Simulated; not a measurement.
# CH3AlCl2Se: one molecule under many settings

How do the results and run time of CH3AlCl2Se respond when the settings are drawn wide?

Method: the settings change from run to run; program: unnamed code, Gaussian basis.

## 1. The relaxed structure

The geometry comes from an earlier relaxation with PBE0-D4 in a triple-zeta def2 set; it is a stationary point, not always the lowest conformer.

8 atoms, charge 0, spin multiplicity 1.

Atoms are counted from 1 here; the program's logs count them from 0.

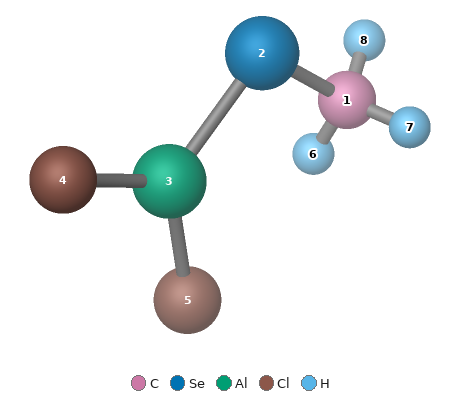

The structure; colours as in the key; atoms are numbered from 1 in the order of the file.

## 2. RPA/aug-cc-pVDZ

This run has the search for lower states set to full.

File in.yaml:

```yaml
crystal:
  periodic: [false, false, false]
  atoms:
    - {symbol: C, position_ang: [-1.167289, -0.818030, -0.494652]}
    - {symbol: Se, position_ang: [0.263270, -1.161592, 0.809263]}
    - {symbol: Al, position_ang: [1.397494, 0.811252, 0.650586]}
    - {symbol: Cl, position_ang: [3.058739, 1.138432, 1.859692]}
    - {symbol: Cl, position_ang: [0.815537, 2.291383, -0.701700]}
    - {symbol: H, position_ang: [-0.845874, -0.095704, -1.239973]}
    - {symbol: H, position_ang: [-2.044607, -0.451700, 0.032096]}
    - {symbol: H, position_ang: [-1.385272, -1.771142, -0.971210]}
basis:
  gaussian: {orbitals: aug-cc-pVDZ}
hamiltonian: {xc: {name: HF}}
correlation: {method: rpa}
scf: {lower_state_search: full}
```

Started as:

```
$ dft run in.yaml --threads 4 --pin off --events-out ev --progress --plain --max-ram 10444MiB
```

Standard output:

```text
Functional definition: HF
  name "HF"
  cite "Fock, Z. Phys. 61, 126 (1930) doi:10.1007/BF01340294"
  parent pbe
  exchange = exact_x
  correlation = 0
1703 factors; integrals over basis functions are off by at most 7.3e-4 eV
mean field evaluation 1: about -97974.1399 eV, gradient 2.4e1 eV
mean field evaluation 2: about -97974.2568 eV, gradient 2.5e1 eV
mean field evaluation 4: about -97976.1897 eV, gradient 2.6e0 eV
mean field evaluation 8: about -97976.2260 eV, gradient 1.6e-1 eV
mean field -97976.22617076 eV, -3600.5599011040 hartree, gradient 4.2e-6 eV, S^2 0.000000; 0 other end points of the search recorded, 0 dependent functions left out
25 core orbitals not correlated: weight in the atoms' cores, before any rotation towards them, 1.000 or more for the frozen orbitals, at most 0.000 for the correlated occupied ones
reference -97976.22617076 eV, -3600.5599011040 hartree; 20, 20 occupied and 122, 122 virtual orbitals, 1703 factors
Total energy: -97995.97266084 eV, -3601.2855712297 hartree
```

Wall time 4 s (4 threads of Arm Neoverse V1, shared host).

## 3. r2SCAN0/cc-pVTZ

This run has D4 dispersion.

Changes to in.yaml since step 2:

```diff
@@ -12,5 +12,3 @@
 basis:
-  gaussian: {orbitals: aug-cc-pVDZ}
-hamiltonian: {xc: {name: HF}}
-correlation: {method: rpa}
-scf: {lower_state_search: full}
+  gaussian: {orbitals: cc-pVTZ}
+hamiltonian: {xc: {name: r2SCAN0}, dispersion: d4}
```

The command is unchanged.

Standard output, cut to the lines that bear on the results:

```text
Functional definition: r2SCAN0
  name "r2SCAN0"
  cite "Bursch, Neugebauer, Ehlert & Grimme, J. Chem. Phys. 156, 134105 (2022) doi:10.1063/5.0086040"
  cite "Furness, Kaplan, Ning, Perdew & Sun, J. Phys. Chem. Lett. 11, 8208 (2020) doi:10.1021/acs.jpclett.0c02405"
  cite "Furness, Kaplan, Ning, Perdew & Sun, J. Phys. Chem. Lett. 11, 9248 (2020) doi:10.1021/acs.jpclett.0c03077"
  parent r2scan
[...]
1655 factors; their error is unknown
[...]
mean field -98082.23104125 eV, -3604.4555082419 hartree, gradient 2.6e-5 eV, S^2 0.000000; 0 other end points of the search recorded, 0 dependent functions left out
reference -98082.23105056 eV, -3604.4555085841 hartree; 45, 45 occupied and 172, 172 virtual orbitals, 1655 factors
Total energy: -98082.30509710 eV, -3604.4582297444 hartree
```

It took 6.5 s on 4 threads of Arm Neoverse V1, shared host; peak memory 0.66 GiB.

## 4. B97M-V/6-31G*

Changes to in.yaml since step 3:

```diff
@@ -12,3 +12,4 @@
 basis:
-  gaussian: {orbitals: cc-pVTZ}
-hamiltonian: {xc: {name: r2SCAN0}, dispersion: d4}
+  gaussian: {orbitals: "6-31G*"}
+hamiltonian: {xc: {name: B97M-V}}
+output: {forces: true}
```

Same command.

Standard output, cut to the lines that bear on the results:

```text
Functional definition: B97M-V
  name "B97M-V"
  cite "Mardirossian & Head-Gordon, J. Chem. Phys. 142, 074111 (2015) doi:10.1063/1.4907719"
  cite "Becke, J. Chem. Phys. 107, 8554 (1997) doi:10.1063/1.475007"
  cite "Vydrov & Van Voorhis, J. Chem. Phys. 133, 244103 (2010) doi:10.1063/1.3521275"
  # Of w^i u^j: cxij and so on, Table III.
[...]
  gx(w, u) = cx00 + cx01*u + cx02*u^2 + (cx10 + cx11*u)*w
  gss(w, u) = css00 + css02*u^2 + css10*w + (css32*w^3 + css42*w^4)*u^2
  gos(w, u) = cos00 + cos01*u + cos03*u^3 + cos10*w + cos32*w^3*u^2
[...]
      + integral(e_c_pw_mod_opposite_spin*gos(b97_w_opposite, b97_u_opposite)) + vv10(b, c)
1325 factors; their error is unknown
[...]
mean field -98053.54606339 eV, -3603.4013547490 hartree, gradient 8.5e-6 eV, S^2 0.000000; 0 other end points of the search recorded, 0 dependent functions left out
[...]
reference -98053.54611937 eV, -3603.4013568061 hartree; 45, 45 occupied and 68, 68 virtual orbitals, 1325 factors
Total energy: -98053.54611937 eV, -3603.4013568061 hartree
Atom 0 at    -1.167289    -0.818030    -0.494652 Å, force    -0.042850     0.020526    -0.040619 eV/Å
Atom 1 at     0.263270    -1.161592     0.809263 Å, force     0.129901    -0.053054     0.128358 eV/Å
Atom 2 at     1.397494     0.811252     0.650586 Å, force    -0.037742    -0.076189     0.021843 eV/Å
Atom 3 at     3.058739     1.138432     1.859692 Å, force     0.083591     0.028182     0.051951 eV/Å
Atom 4 at     0.815537     2.291383    -0.701700 Å, force    -0.021835     0.064448    -0.057832 eV/Å
Atom 5 at    -0.845874    -0.095704    -1.239973 Å, force    -0.071404    -0.026418    -0.028468 eV/Å
Atom 6 at    -2.044607    -0.451700     0.032096 Å, force    -0.009064    -0.009049    -0.058749 eV/Å
Atom 7 at    -1.385272    -1.771142    -0.971210 Å, force    -0.030597     0.051553    -0.016483 eV/Å
Dipole moment:    -0.401499    -0.197931    -0.201240 e Å
```

Run time: 6 s. Hardware: 4 threads of Arm Neoverse V1, shared host.

Largest force 0.190 eV/Å, dipole 2.36 D.

## 5. PBE-QIDH/aug-cc-pVDZ

Options: multiplicity 3, density fitting with cc-pVTZ-jkfit, finite nuclei.

Changes to in.yaml since step 4:

```diff
@@ -12,4 +12,5 @@
 basis:
-  gaussian: {orbitals: "6-31G*"}
-hamiltonian: {xc: {name: B97M-V}}
+  gaussian: {orbitals: aug-cc-pVDZ, fitting: {mean_field: cc-pVTZ-jkfit}, nuclear_model: gaussian}
+magnetization: {spin_polarized: true, initial_magnetization: 2}
+hamiltonian: {xc: {name: PBE-QIDH}}
 output: {forces: true}
```

Launched as before.

Standard output, cut to the lines that bear on the results:

```text
Functional definition: PBE-QIDH
  name "PBE-QIDH"
  cite "Brémond, Sancho-García, Pérez-Jiménez & Adamo, J. Chem. Phys. 141, 031101 (2014) doi:10.1063/1.4890314"
  cite "Perdew, Burke & Ernzerhof, Phys. Rev. Lett. 77, 3865 (1996) doi:10.1103/PhysRevLett.77.3865"
[...]
739 factors; integrals over basis functions are off by at most 3.1e-1 eV
[...]
mean field -98032.66027744 eV, -3602.6338162723 hartree, gradient 1.6e-6 eV, S^2 2.010164; 6 other end points of the search recorded, 0 dependent functions left out
25 core orbitals not correlated: weight in the atoms' cores, before any rotation towards them, 1.000 or more for the frozen orbitals, at most 0.000 for the correlated occupied ones
reference -98032.66030802 eV, -3602.6338173959 hartree; 21, 19 occupied and 121, 123 virtual orbitals, 739 factors
second order -19.27822030 eV of doubles, -0.00000000 eV of singles
[...]
Total energy: -98039.08638145 eV, -3602.8699712389 hartree
Atom 0 at    -1.167289    -0.818030    -0.494652 Å, force     0.406024     0.248395    -0.058052 eV/Å
Atom 1 at     0.263270    -1.161592     0.809263 Å, force    -0.892685    -3.434737    -0.305750 eV/Å
Atom 2 at     1.397494     0.811252     0.650586 Å, force    -0.671666     2.863967     1.244178 eV/Å
Atom 3 at     3.058739     1.138432     1.859692 Å, force     1.010285    -0.403383     0.204444 eV/Å
Atom 4 at     0.815537     2.291383    -0.701700 Å, force     0.215600     0.571959    -1.542622 eV/Å
Atom 5 at    -0.845874    -0.095704    -1.239973 Å, force     0.122311     0.306954    -0.016666 eV/Å
Atom 6 at    -2.044607    -0.451700     0.032096 Å, force    -0.187085     0.169098     0.360622 eV/Å
Atom 7 at    -1.385272    -1.771142    -0.971210 Å, force    -0.002784    -0.322252     0.113846 eV/Å
Dipole moment:    -0.468153    -0.989989    -0.351282 e Å
```

It took 34 s on 4 threads of Arm Neoverse V1, shared host; peak memory 0.87 GiB.

Largest force 3.562 eV/Å, dipole 5.52 D, ⟨S²⟩ 2.010.

## 6. PBE/def2-TZVP

Set apart from the defaults: charge +1, multiplicity 2, D4 dispersion, the search for lower states set to light.

Changes to in.yaml since step 5:

```diff
@@ -12,5 +12,7 @@
 basis:
-  gaussian: {orbitals: aug-cc-pVDZ, fitting: {mean_field: cc-pVTZ-jkfit}, nuclear_model: gaussian}
-magnetization: {spin_polarized: true, initial_magnetization: 2}
-hamiltonian: {xc: {name: PBE-QIDH}}
+  gaussian: {orbitals: def2-TZVP}
+total_charge: 1
+magnetization: {spin_polarized: true, initial_magnetization: 1}
+hamiltonian: {xc: {name: PBE}, dispersion: d4}
+scf: {lower_state_search: light}
 output: {forces: true}
```

Launched as before.

Standard output, cut to the lines that bear on the results:

```text
Functional definition: PBE
  name "PBE"
  cite "Perdew, Burke & Ernzerhof, Phys. Rev. Lett. 77, 3865 (1996) doi:10.1103/PhysRevLett.77.3865"
  parent pbe
[...]
1470 factors; their error is unknown
[...]
mean field -98049.91115883 eV, -3603.2677744703 hartree, gradient 8.3e-6 eV, S^2 0.752646; 10 other end points of the search recorded, 0 dependent functions left out
[...]
reference -98049.91120127 eV, -3603.2677760298 hartree; 45, 44 occupied and 163, 164 virtual orbitals, 1470 factors
Total energy: -98050.14766767 eV, -3603.2764660096 hartree
Atom 0 at    -1.167289    -0.818030    -0.494652 Å, force     0.543497    -0.170958    -0.229934 eV/Å
Atom 1 at     0.263270    -1.161592     0.809263 Å, force    -1.106907    -1.424917     0.000930 eV/Å
Atom 2 at     1.397494     0.811252     0.650586 Å, force     1.273330     2.254019    -0.222703 eV/Å
Atom 3 at     3.058739     1.138432     1.859692 Å, force    -0.261325    -0.331732    -0.022631 eV/Å
Atom 4 at     0.815537     2.291383    -0.701700 Å, force    -0.131098    -0.400924     0.124469 eV/Å
Atom 5 at    -0.845874    -0.095704    -1.239973 Å, force     0.142187     0.343193    -0.083400 eV/Å
Atom 6 at    -2.044607    -0.451700     0.032096 Å, force    -0.337847     0.126769     0.392945 eV/Å
Atom 7 at    -1.385272    -1.771142    -0.971210 Å, force    -0.121838    -0.395449     0.040323 eV/Å
Dipole moment:    -0.730020    -0.651360    -0.201357 e Å
```

It took 10 s on 4 threads of Arm Neoverse V1, shared host.

Largest force 2.598 eV/Å, ⟨S²⟩ 0.753.

## 7. BHLYP/aug-pcseg-2

Changes to in.yaml since step 6:

```diff
@@ -12,7 +12,3 @@
 basis:
-  gaussian: {orbitals: def2-TZVP}
-total_charge: 1
-magnetization: {spin_polarized: true, initial_magnetization: 1}
-hamiltonian: {xc: {name: PBE}, dispersion: d4}
-scf: {lower_state_search: light}
-output: {forces: true}
+  gaussian: {orbitals: aug-pcseg-2}
+hamiltonian: {xc: {name: BHLYP}}
```

Launched as before.

Standard output:

```text
Functional definition: BHLYP
  name "BHLYP"
  cite "Becke, J. Chem. Phys. 98, 1372 (1993) doi:10.1063/1.464304"
  cite "Becke, Phys. Rev. A 38, 3098 (1988) doi:10.1103/PhysRevA.38.3098"
  cite "Lee, Yang & Parr, Phys. Rev. B 37, 785 (1988) doi:10.1103/PhysRevB.37.785"
  parameter a = 0.5
  exchange = (1 - a)*b88_x + a*exact_x
  correlation = lyp_c
2026 factors; their error is unknown
mean field evaluation 1: about -98080.2104 eV, gradient 3.9e1 eV
mean field evaluation 2: about -98080.5999 eV, gradient 3.6e1 eV
mean field evaluation 4: about -98083.8244 eV, gradient 1.1e0 eV
mean field evaluation 8: about -98084.9636 eV, gradient 6.8e-1 eV
mean field evaluation 16: about -98084.9639 eV, gradient 3.7e-5 eV
mean field -98084.96388241 eV, -3604.5559383020 hartree, gradient 3.7e-5 eV, S^2 0.000000; 0 other end points of the search recorded, 0 dependent functions left out
reference -98084.96410434 eV, -3604.5559464580 hartree; 45, 45 occupied and 279, 279 virtual orbitals, 2026 factors
Total energy: -98084.96410434 eV, -3604.5559464580 hartree
```

Wall time 8.5 s (4 threads of Arm Neoverse V1, shared host); peak memory 1.1 GiB.

## 8. r2SCAN50/def2-mTZVP

This run has charge +1, multiplicity 2, a point charge of 2.00 e beside it, D3(BJ) with three-body dispersion, the search for lower states set to light.

Changes to in.yaml since step 7:

```diff
@@ -12,3 +12,7 @@
 basis:
-  gaussian: {orbitals: aug-pcseg-2}
-hamiltonian: {xc: {name: BHLYP}}
+  gaussian: {orbitals: def2-mTZVP, point_charges: [{charge: 2.00, position_ang: [5.651, 0.117, -0.812]}]}
+total_charge: 1
+magnetization: {spin_polarized: true, initial_magnetization: 1}
+hamiltonian: {xc: {name: r2SCAN50}, dispersion: d3bjatm}
+scf: {lower_state_search: light}
+output: {forces: true}
```

Same command.

Standard output, cut to the lines that bear on the results:

```text
Functional definition: r2SCAN50
  name "r2SCAN50"
  cite "Bursch, Neugebauer, Ehlert & Grimme, J. Chem. Phys. 156, 134105 (2022) doi:10.1063/5.0086040"
  cite "Furness, Kaplan, Ning, Perdew & Sun, J. Phys. Chem. Lett. 11, 8208 (2020) doi:10.1021/acs.jpclett.0c02405"
  cite "Furness, Kaplan, Ning, Perdew & Sun, J. Phys. Chem. Lett. 11, 9248 (2020) doi:10.1021/acs.jpclett.0c03077"
  parent r2scan
[...]
1172 factors; integrals over basis functions are off by at most 1.0e-3 eV
[...]
mean field -98065.30617675 eV, -3603.8335309435 hartree, gradient 6.8e-5 eV, S^2 0.756168; 2 other end points of the search recorded, 0 dependent functions left out
[...]
reference -98065.30618560 eV, -3603.8335312689 hartree; 45, 44 occupied and 85, 86 virtual orbitals, 1172 factors
Total energy: -98065.40788381 eV, -3603.8372686090 hartree
Atom 0 at    -1.167289    -0.818030    -0.494652 Å, force     0.269579    -0.035439    -0.480799 eV/Å
Atom 1 at     0.263270    -1.161592     0.809263 Å, force    -1.420805    -1.427159    -0.140736 eV/Å
Atom 2 at     1.397494     0.811252     0.650586 Å, force    -0.149824     2.896998    -0.216948 eV/Å
Atom 3 at     3.058739     1.138432     1.859692 Å, force     0.210342    -0.529555    -0.637965 eV/Å
Atom 4 at     0.815537     2.291383    -0.701700 Å, force     0.427551    -1.045695     0.588228 eV/Å
Atom 5 at    -0.845874    -0.095704    -1.239973 Å, force    -0.081835    -0.081306     0.290105 eV/Å
Atom 6 at    -2.044607    -0.451700     0.032096 Å, force     0.117786    -0.065511     0.177206 eV/Å
Atom 7 at    -1.385272    -1.771142    -0.971210 Å, force     0.008209     0.075316     0.314798 eV/Å
Dipole moment:    -1.588393    -0.885980    -0.152092 e Å
```

Wall time 9.5 s (4 threads of Arm Neoverse V1, shared host); peak memory 0.55 GiB.

Largest force 2.909 eV/Å, ⟨S²⟩ 0.756.

## 9. wPBEh/pcseg-2

Changes to in.yaml since step 8:

```diff
@@ -12,7 +12,3 @@
 basis:
-  gaussian: {orbitals: def2-mTZVP, point_charges: [{charge: 2.00, position_ang: [5.651, 0.117, -0.812]}]}
-total_charge: 1
-magnetization: {spin_polarized: true, initial_magnetization: 1}
-hamiltonian: {xc: {name: r2SCAN50}, dispersion: d3bjatm}
-scf: {lower_state_search: light}
-output: {forces: true}
+  gaussian: {orbitals: pcseg-2}
+hamiltonian: {xc: {name: wPBEh}}
```

The command is unchanged.

Standard output, cut to the lines that bear on the results:

```text
Functional definition: wPBEh
  name "wPBEh"
  cite "Heyd, Scuseria & Ernzerhof, J. Chem. Phys. 118, 8207 (2003) doi:10.1063/1.1564060"
  cite "Krukau, Vydrov, Izmaylov & Scuseria, J. Chem. Phys. 125, 224106 (2006) doi:10.1063/1.2404663"
  cite "Heyd & Scuseria, J. Chem. Phys. 120, 7274 (2004) doi:10.1063/1.1668634"
  cite "Ernzerhof & Perdew, J. Chem. Phys. 109, 3313 (1998) doi:10.1063/1.476928"
  cite "Perdew, Burke & Ernzerhof, Phys. Rev. Lett. 77, 3865 (1996) doi:10.1103/PhysRevLett.77.3865"
  parent pbe
[...]
1537 factors; their error is unknown
95 factors; integrals over basis functions are off by at most 3.1e-7 eV
[...]
mean field -98066.74440261 eV, -3603.8863847690 hartree, gradient 3.8e-5 eV, S^2 0.000000; 0 other end points of the search recorded, 0 dependent functions left out
reference -98066.74445028 eV, -3603.8863865208 hartree; 45, 45 occupied and 172, 172 virtual orbitals, 1537 factors
Total energy: -98066.74445028 eV, -3603.8863865208 hartree
```

Run time: 3.8 s. Hardware: 4 threads of Arm Neoverse V1, shared host; peak memory 0.63 GiB.

## 10. MP2/ANO-RCC-VTZP

Options: charge +1, multiplicity 2, density fitting with cc-pVTZ-jkfit, correlated electrons set to all.

Changes to in.yaml since step 9:

```diff
@@ -12,3 +12,7 @@
 basis:
-  gaussian: {orbitals: pcseg-2}
-hamiltonian: {xc: {name: wPBEh}}
+  gaussian: {orbitals: ANO-RCC-VTZP, fitting: {mean_field: cc-pVTZ-jkfit}}
+total_charge: 1
+magnetization: {spin_polarized: true, initial_magnetization: 1}
+hamiltonian: {xc: {name: HF}}
+correlation: {method: mp2, electrons: all}
+output: {forces: true}
```

The command is unchanged.

Standard output, cut to the lines that bear on the results:

```text
Functional definition: HF
  name "HF"
  cite "Fock, Z. Phys. 61, 126 (1930) doi:10.1007/BF01340294"
  parent pbe
[...]
739 factors; integrals over basis functions are off by at most 1.2e0 eV
[...]
mean field -98828.34168427 eV, -3631.8745686408 hartree, gradient 2.1e-6 eV, S^2 0.762054; 0 other end points of the search recorded, 0 dependent functions left out
reference -98828.34168427 eV, -3631.8745686408 hartree; 45, 44 occupied and 172, 173 virtual orbitals, 739 factors
second order -30.57888913 eV of doubles, -0.00000000 eV of singles
[...]
Total energy: -98858.92057340 eV, -3632.9983220893 hartree
Relativity: scalar
Atom 0 at    -1.167289    -0.818030    -0.494652 Å, force     0.430057    -0.146084    -0.231232 eV/Å
Atom 1 at     0.263270    -1.161592     0.809263 Å, force    -1.543892    -1.319420    -0.404465 eV/Å
Atom 2 at     1.397494     0.811252     0.650586 Å, force     1.681289     2.820543    -0.184037 eV/Å
Atom 3 at     3.058739     1.138432     1.859692 Å, force    -0.779407    -0.481499    -0.372549 eV/Å
Atom 4 at     0.815537     2.291383    -0.701700 Å, force    -0.053937    -0.863113     0.446959 eV/Å
Atom 5 at    -0.845874    -0.095704    -1.239973 Å, force     0.086440     0.020216     0.241369 eV/Å
Atom 6 at    -2.044607    -0.451700     0.032096 Å, force     0.127828    -0.035890     0.245837 eV/Å
Atom 7 at    -1.385272    -1.771142    -0.971210 Å, force     0.051623     0.005247     0.258118 eV/Å
Dipole moment:    -0.844511    -0.825828    -0.202111 e Å
```

It took 22 s on 4 threads of Arm Neoverse V1, shared host; peak memory 0.92 GiB.

Largest force 3.289 eV/Å, ⟨S²⟩ 0.762.

## 11. All runs side by side

```csv
level,charge,multiplicity,geometry,functions,energy (eV),time
RPA/aug-cc-pVDZ,0,1,relaxed,167,-97995.973,4 s
r2SCAN0/cc-pVTZ,0,1,relaxed,217,-98082.305,6.5 s
B97M-V/6-31G*,0,1,relaxed,113,-98053.546,6 s
PBE-QIDH/aug-cc-pVDZ,0,3,relaxed,167,-98039.086,34 s
PBE/def2-TZVP,1,2,relaxed,208,-98050.148,10 s
BHLYP/aug-pcseg-2,0,1,relaxed,324,-98084.964,8.5 s
r2SCAN50/def2-mTZVP,1,2,"relaxed, point charge",130,-98065.408,9.5 s
wPBEh/pcseg-2,0,1,relaxed,217,-98066.744,3.8 s
MP2/ANO-RCC-VTZP,1,2,relaxed,217,-98858.921,22 s
```

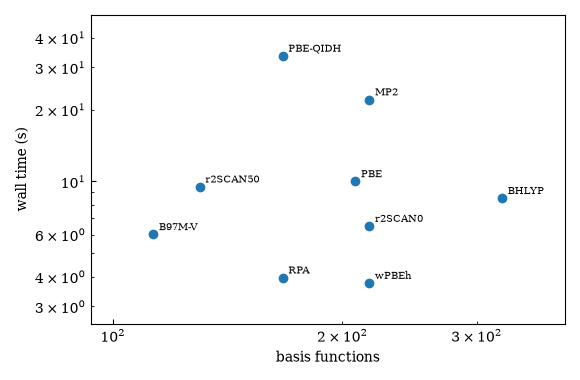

Wall time against the number of basis functions (shared host).

## 12. Results

| quantity | value |
| --- | --- |
| runs | 9 |
| quickest | wPBEh/pcseg-2, 3.8 s |
| slowest | PBE-QIDH/aug-cc-pVDZ, 34 s |
| spread of total energies, same state and geometry | 89.0 eV |

Run time spans a factor of 9, from wPBEh/pcseg-2 to PBE-QIDH/aug-cc-pVDZ. The jobs differ in tasks and options as well as level. The totals spread over 89 eV; they can't be compared across methods or bases. At the PBE0-D4/def2-TZVP geometry and in the same state, runs without warnings or point charges leave forces up to 0.19 eV/Å (B97M-V/6-31G*).
